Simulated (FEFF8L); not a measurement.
# Fine structure above the Zn K edge of EuZn₂As₂ at several temperatures

EuZn₂As₂ (space group P3̄m1, No. 164); a = 4.207 Å and c = 7.088 Å. The EXAFS of the Zn atoms was computed with FEFF from the structure: scattering paths within 5.2 Å, amplitude factor 1. Left: the oscillations, weighted by k². Right: the size of their Fourier transform over k from 3 to 14.5 1/Å. The nearest neighbours are four As at 2.53 to 2.59 Å, three Zn at 3.07 Å, three Eu at 3.56 Å and six Zn at 4.21 Å.

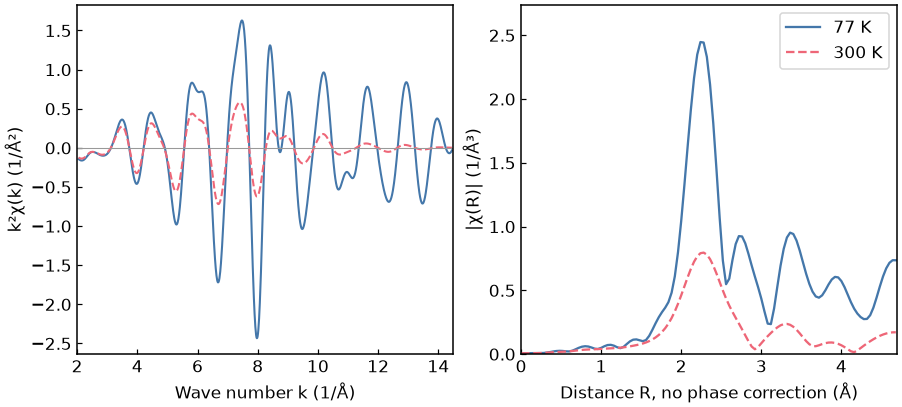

From 77 to 300 K the oscillations between 8 and 12 1/Å shrink to 22 % of their size, and the transform's peak at 2.26 Å, the highest at 77 K, to 32 %. The thermal motion of the atoms smears the distances, which damps the signal more the larger k is. Its size comes from a correlated Debye model with an assumed Debye temperature of 220 K, not from measured or computed vibrations. As all pairs share one Debye temperature, stiff bonds come out too soft and soft ones too stiff. The atoms keep the same mean places at all temperatures: expansion and changes of structure are left out. The cell is a computed one, so distances may differ a little from measured ones.

Run times and hardware (FEFF8L, EuZn2As2, core hole full), all on 1 thread of Arm Neoverse V2, shared host:

| run | wall time |
| --- | --- |
| EXAFS paths | 7.4 s |
| EXAFS from stored paths | 0.04 s |

Each time is that of one step. Some steps read the files of earlier runs, which need not all be listed here.
